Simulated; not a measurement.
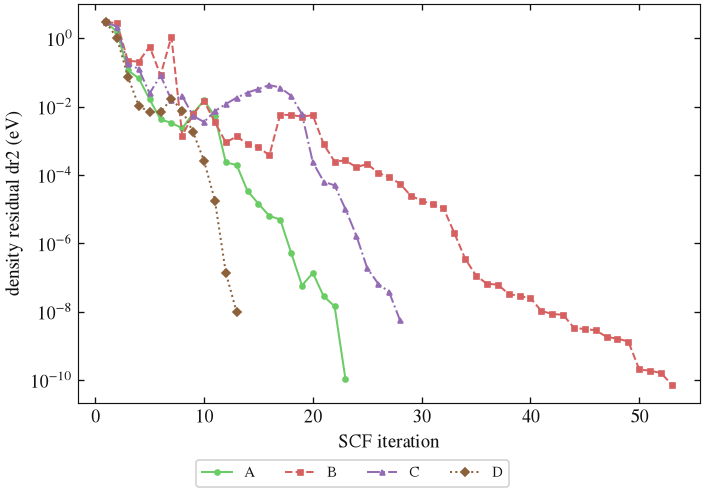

Convergence of one system under several settings.
CoO (I4/mmm, 2 atoms in the cell); the program, DFT r2SCAN, scalar-relativistic, plane waves, PAW; cutoff 500 eV, 16×16×16 k-mesh, Gaussian smearing of 0.02 eV, collinear spins.

A: mixing beta: 0.2
B: mixing beta: 0.02
C: mixing beta: 0.1
D: scf algorithm: msr1

> Which runs converged, and in how many iterations?

Run D converged in 13 iterations. Run A converged in 23 iterations. Run C converged in 28 iterations. Run B converged in 53 iterations.

> Which setting needs the fewest iterations here?

Run D (scf algorithm: msr1), with 13 against 23 for the next.

The final energies (not drawn) differ: Run A ends 28 meV per atom and Run B ends 28 meV per atom above Run D, so convergence alone doesn't fix the state.

Run times: 4 timed runs behind this (r2SCAN single point; inputs of 2 atoms) needed 39 s to 3.1 min of wall time each, on one thread of virtual AMD Turin (Zen 5). The hosts were shared, and the program was a development build.
